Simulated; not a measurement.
# Second-order optical response of CdS (Greenockite)

Aim: the second-order susceptibility of CdS (Greenockite), which has no centre of inversion. The cell comes from an older database entry, whose edges can differ from later determinations, mostly by under a per cent.

Method: DFT, PBE, plane-wave PAW, default files, scalar-relativistic, independent-particle optical response without local fields.

The database entry behind the starting cell differs from later determinations by our own check (about 0.35 % long), so it need not match the best structure at ambient conditions.

## 1. The structure

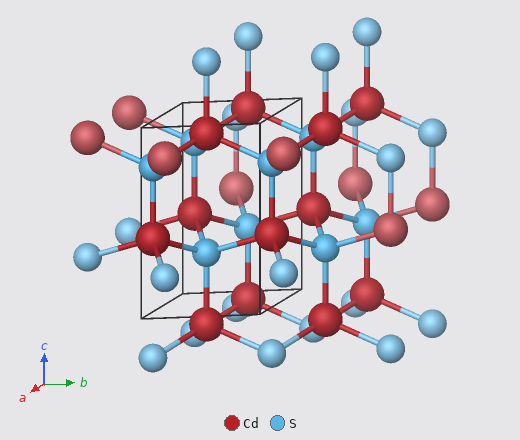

Start, viewed slightly off an axis; cadmium red, sulfur blue. 2×2×1 cells are drawn. Some periodic images of atoms are drawn too.

## 2. Ground state and bands

The self-consistent density comes first; it also tells whether there is a gap, which decides the occupations and the need for a Drude term.

This step: DFT, PBE, plane-wave PAW, default files, scalar-relativistic, ground state.

Contents of input.yaml:

```yaml
crystal:
  lattice:
    - [4.15, 0.0, 0.0]
    - [-2.075, 3.5940054257, 0.0]
    - [0.0, 0.0, 6.737]
  atoms:
    - { symbol: Cd, position: [0.6666666667, 0.3333333333, 0.5] }
    - { symbol: Cd, position: [0.3333333333, 0.6666666667, 0.0] }
    - { symbol: S, position: [0.6666666667, 0.3333333333, 0.875] }
    - { symbol: S, position: [0.3333333333, 0.6666666667, 0.375] }
kpoints:
  mp_grid: { grid: [6, 6, 4] }
  band_path:
    path:
      - [[0.0, 0.0, 0.0], [0.5, 0.0, 0.0], [0.33333333, 0.33333333, 0.0], [0.0, 0.0, 0.0], [0.0, 0.0, 0.5], [0.5, 0.0, 0.5], [0.33333333, 0.33333333, 0.5], [0.0, 0.0, 0.5]]
      - [[0.5, 0.0, 0.5], [0.5, 0.0, 0.0]]
      - [[0.33333333, 0.33333333, 0.0], [0.33333333, 0.33333333, 0.5]]
    npoints: 6
scf:
  occupations: { method: fermi_dirac, width: 0.05 }
  n_extra_bands: 8
hamiltonian:
  xc: pbe
  pseudopotentials: { kind: paw }
output:
  forces: true
  stress: true
  populations: true
  write_bands: true
  write_density: true
  write_potential: true
  elf: true
  volumetric_format: npy
```

On the command line:

```sh
> dft run input.yaml --threads 4 --pin off --max-ram 8192MiB --backend cpu --events-out ev --progress --plain --runs-dir out
```

Numbers of over 12 decimals in the logs are rounded to 6 here.

Output:

```text
[...]
Crystal: 4 atoms, lattice volume = 100.483 Å³
Basis set: ecut = 420 eV, 1973 PW (Γ), exchange–correlation on 60×60×96 points (8 copies of the dense FFT grid, shifted against one another)
Bands: 34, of which v1, the nominal top of the filled ones, is band 26 counted from 1 (25 counted from 0)
[...]
Space group: P63mc (ITA 186), of the structure as read, at distance tolerance 4.6e-5 Å
k-points: 21 of 144 (time reversal used)
[...]
preconditioner: auto → Resta (q_TF=auto, 2.445 Å⁻¹)  ε∞=4.3  [insulator: Δε(μ)=1.190 eV  Ē_g=12.325 eV  σ=0.050 eV  W_gap=1.00  n_scr=22 (ndim 8)  ℏωp=22.2 eV  f_vac=0.131  D(μ)=0.00/eV (n_scr^D=0)  ε∞_Penn≈4.3]
[...]
SCF 1 converged in 6 iterations: F = -18315.636321 eV  dr2 = 8.63e-9
[...]
SCF converged after 6 iterations
Free energy (F): -18315.636321 eV
[...]
Fermi energy:    7.358064 eV
[...]
```

Wall time 2.5 s (4 threads of Intel Xeon Platinum 8375C at 2.90GHz (Ice Lake), shared host); peak memory 0.5 GiB.

Read-outs, printed or worked out from the files:

- free energy: -18315.6363 eV
- Fermi energy: 7.358 eV
- gap by band count: 1.196 eV
- electrons: 52
- symmetry operations: 12
- pressure: 2.075 GPa
- volume: 100.5 Å³
- gap on the path: 1.196 eV
- least direct gap on the path: 1.196 eV

There is a gap, 1.20 eV on the path. The cell is left with a pressure of 2.1 GPa and forces up to 0.07 eV/Å, as it stands unrelaxed at this level.

## 3. Spectrum

With the density converged, the vertical transitions are summed over the zone.

This step: DFT, PBE, plane-wave PAW, default files, scalar-relativistic, independent-particle optical response without local fields.

input.yaml, the sections that differ from step 2:

```yaml
kpoints:
  mp_grid: { grid: [6, 6, 4] }
scf:
  occupations: { method: fixed }
output:
  optics:
    e_range: [0, 22]
    de: 0.05
    sigma: 0.1
    nscf_kmesh: { grid: [9, 9, 5] }
    bands: { spectra_wanted_up_to: 22 }
# crystal, hamiltonian: as in step 2
```

Output:

```text
[...]
Crystal: 4 atoms, lattice volume = 100.483 Å³
Basis set: ecut = 420 eV, 1973 PW (Γ)
Bands: 32, of which v1, the nominal top of the filled ones, is band 26 counted from 1 (25 counted from 0)
Symmetry: 12 space group operations
[...]
k-points: 21 of 144 (time reversal used)
[...]
SCF iter   1: F=—  HF=-18315.634653 eV  |F-HF|=—  |Δ(HF+E_count)|=         —  Δρ=5.90e-4  dr2=4.17e-4  ethr=1.77e-3  ⟨swp⟩=4.9  Hψ=2273  notcnv=0  defer=82
[...]
SCF iter   9: F=-18315.636369 eV  HF=-18315.636369 eV  |F-HF|=1.09e-11  |Δ(HF+E_count)|=  6.91e-11  Δρ=3.29e-8  dr2=1.71e-12  ethr=1.00e-12  ⟨swp⟩=8.0  Hψ=2417  notcnv=0
SCF 1 converged in 9 iterations: F = -18315.636369 eV  dr2 = 1.71e-12
[...]
NSCF: frozen V_eff on 36 k-points
[...]
output.optics: what the bands over the 80 summed would add to eps1, eps2 and the energy-loss function is held between a lower and an upper bound (6 Lanczos steps). eps1, eps2 and their loss function (loss_summed_bands) are given on every row as the summed bands alone make them. Along an axis, on a row where the two bounds hold the loss function to about 1 % of the greater of itself and 0.5 % of |1/eps|, its cell (loss_completed) is given, with the completed eps1 and eps2 that it is formed of (a cell that is left empty reads nan in the table and null in the record). The two bounds hold it so along every axis on all 441 rows up to 22.000 eV. [rest of the remark cut]
SCF converged after 9 iterations
Free energy (F): -18315.636369 eV
[...]
Internal energy: -18315.636369 eV  (E = F + TS)
E sigma→0 (E₀):  -18315.636369 eV
Fermi energy:    6.732522 eV
[...]
--- Band table (eV; the first three rows and the last of 21) ---
  k-point 0: bands = [... 22 lower, 5.9772, 6.6895, 6.7325, 6.7325, 7.9281, 9.5230, 13.1917, 13.1917, ... 2 higher]
  k-point 1: bands = [... 22 lower, 6.0815, 6.0815, 6.6150, 6.6150, 8.8123, 9.5958, 13.0354, 13.2613, ... 2 higher]
  k-point 2: bands = [... 22 lower, 6.3416, 6.3416, 6.3416, 6.3416, 9.5733, 9.5733, 12.9041, 12.9041, ... 2 higher]
  k-point 20: bands = [... 22 lower, 4.3588, 4.3588, 5.6308, 5.6308, 11.1202, 11.1202, 12.8229, 12.8229, ... 2 higher]
```

Elapsed: 47 s, on 4 threads; peak memory 1.3 GiB; 3.1 min of CPU time.

Numbers from this step:

* electronic dielectric constant ε∞, mean over x, y and z (by symmetry where fewer were run): 6.397
* absorption onset, first axis (α over 10⁴ cm⁻¹, or the direct gap if that lies higher): 1.235 eV
* main peak of Im epsilon, first axis: 6.691 eV
* centre of weight of the strongest loss peak in the window: 15.63 eV
* photocurrent from vertical transitions in a film 500 nm thick on a perfect mirror (two passes), AM1.5G, no front reflection, all carriers collected: 37.86 mA/cm²
* least direct gap on the mesh: 1.196 eV
* bands summed: 80
* spectra valid up to: 33.38 eV
* program's estimate of the k-sum error in Im epsilon: 0.04 %
* electrons in the f-sum: 27.66

The Im ε has structure finer than the step of the table below, so its rows give means over 2 eV, whole bins alone (the curve runs from 0 to 22 eV). Peaks (eV: height): E ∥ x or y 5.7: 7.53, 6.7: 10.00, 7.8: 8.39; E ∥ z 4.5: 9.23, 6.7: 10.5, 7.8: 8.60.

Table of Im ε by photon energy; means over each step:

```csv
photon energy (eV),E ∥ x or y,E ∥ z
2,1.28,1.35
4,4.64,5.07
6,6.93,6.68
8,5.44,5.36
10,2.01,2.03
12,1.20,1.17
14,0.916,0.950
16,0.598,0.585
18,0.457,0.417
20,0.489,0.519
```

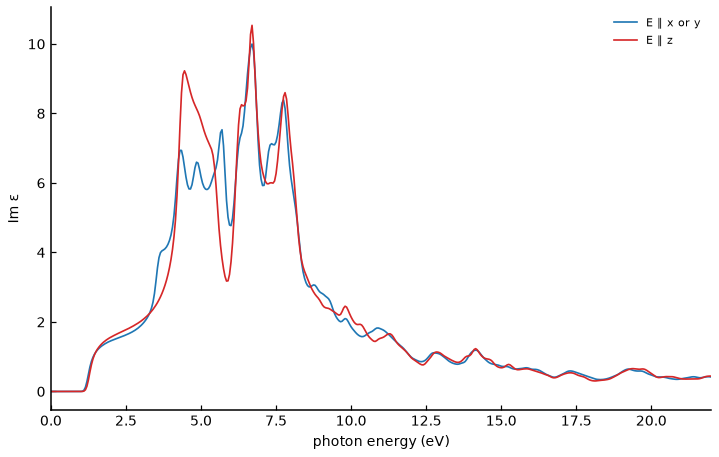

Im ε, plotted against photon energy.

## 4. Second-order susceptibility

The static χ(2) follows from first-order wave functions by the 2n+1 theorem, local fields included.

This step: DFT, PBE, plane-wave PAW, default files, scalar-relativistic, static second-order response by perturbation theory.

input.yaml: that of step 3 with these lines changed.

```diff
@@ -17,8 +17,3 @@
   pseudopotentials: { kind: paw }
-output:
-  optics:
-    e_range: [0, 22]
-    de: 0.05
-    sigma: 0.1
-    nscf_kmesh: { grid: [9, 9, 5] }
-    bands: { spectra_wanted_up_to: 22 }
+dielectric:
+  raman: true
```

Output:

```text
[...]
Crystal: 4 atoms, lattice volume = 100.483 Å³
Basis set: ecut = 420 eV, 1973 PW (Γ), exchange–correlation on 60×60×96 points (8 copies of the dense FFT grid, shifted against one another)
Bands: 32, of which v1, the nominal top of the filled ones, is band 26 counted from 1 (25 counted from 0)
[...]
k-points: 47 of 144 (irreducible under 2 space group operations, time reversal used)
[...]
SCF 1 converged in 8 iterations: F = -18315.636321 eV  dr2 = 2.49e-11
[...]
DFPT response loops at Γ: preconditioner auto → Resta (q_TF=auto, 2.445 Å⁻¹)  ε∞=7.1 (no band partly filled); β = 1.00, the filter's whole step (`scf.mixing.beta` (0.50) is not read by the response loops at its default; to damp them type it under 1.00, their step now; it binds the ground state too); Broyden in place of MSR1
[...]
Bands: 27, of which v1, the nominal top of the filled ones, is band 26 counted from 1 (25 counted from 0)
k-points: 90
[...]
SCF 1 converged in 7 iterations: F = -18315.623796 eV  dr2 = 2.56e-11
[...]
SCF converged after 8 iterations
Free energy (F): -18315.636321 eV
[...]
Fermi energy:    6.732522 eV
[...]
ε∞ (high-frequency dielectric tensor):
[...]
solved inside a basis spanned on kpoints, on 10×10×6 k-points transformed towards the longest dipole: ε∞ is read to err by 2.7e-2, Z* by 2.9e-2 e (field_mesh: kpoints solves on kpoints); Z* is corrected for what the basis lacks
[...]
```

Run time: 3.7 min. Hardware: 4 threads; peak memory 2.1 GiB.

Numbers from this step:

```
largest chi(2) component at low energy : 33.75 pm/V
```

Static second-order susceptibility; symmetry ties some of these components together. Chi2, by row:

```csv
component,χ(2) (pm/V),d (pm/V)
xxz,-19,-9.5
yyz,-19,-9.5
zzz,33.75,16.88
```

## 5. What came out

| Quantity | Value |
| --- | --- |
| gap on the path | 1.20 eV |
| least direct gap on the path | 1.20 eV |
| electronic dielectric constant ε∞, mean over x, y and z (by symmetry where fewer were run) (independent particles) | 6.40 |
| absorption onset, first axis (α over 10⁴ cm⁻¹, or the direct gap if that lies higher) | 1.23 eV |
| main peak of Im epsilon, first axis | 6.69 eV |
| centre of weight of the strongest loss peak in the window, first axis | 15.6 eV |
| photocurrent from vertical transitions in a film 500 nm thick on a perfect mirror (two passes), AM1.5G, no front reflection, all carriers collected | 37.9 mA/cm² |
| largest chi(2) component at low energy (second-order susceptibility) | 33.8 pm/V |

The largest component at low energy is 33.8 pm/V. In the base spectrum excitons and phonon-assisted transitions are missing, and so are local fields; PBE gaps are as a rule too small, which pulls the onset down and ε∞ up. In the base run ε includes the program's bounded estimate of what the bands above those summed add.

[Logs are printed without paths, hosts, clocks, repeated set-up lines and the standing remarks that a program may print on its own settings, such as how far it seeks lower states.]

[Hosts, paths, dates, database ids (printed as entryN), source tags and the programs' standing remarks are cut or masked in the printed files.]
